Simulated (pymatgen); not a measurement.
# ZnCu₂GeS₄: X-ray and neutron lines compared

ZnCu₂GeS₄ (space group I4̄2m, No. 121), a = 5.269 Å and c = 10.592 Å (computed by DFT). The two patterns below are simulations from the same structure, for Ag Kα radiation (0.5609 Å) and neutrons of 2.41 Å (without magnetic scattering). The axis Q = 4π sin θ/λ doesn’t depend on the wavelength, so lines of the same planes stand at the same place.

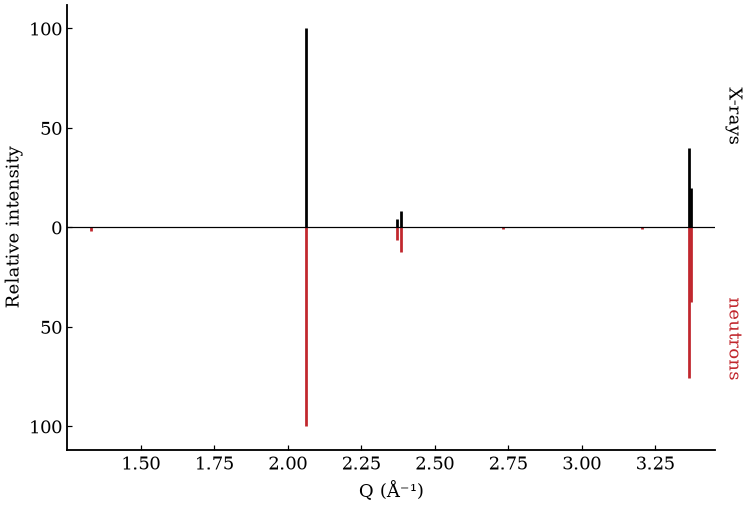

(112), at d = 3.047 Å, is the strongest line with both in the range shown. (204) goes from 40 % with X-rays to 75 % with neutrons. X-rays scatter from electrons, so Ge with 32 of them outweighs S with 16, and the atoms' scattering falls off towards high Q. Neutrons scatter from nuclei, without such a fall-off, and with scattering lengths that have nothing to do with the number of electrons: 8.2 fm for Ge, 5.7 fm for Zn, 7.7 fm for Cu and 2.8 fm for S. The X-ray pattern was computed with B factors of 1.0 to 1.7 Å², the neutron pattern with the atoms at rest. Both patterns are scaled to their strongest line in the range shown; lines under about 0.5 % are missing. Whether ZnCu₂GeS₄ takes this structure at room conditions isn't tested here.

What the underlying runs cost (pymatgen, ZnCu2GeS4), all on 1 thread of Arm Neoverse V2, shared host:

| run | wall time |
| --- | --- |
| X-ray powder pattern | 1.1 s |
| neutron powder pattern | 1.3 s |
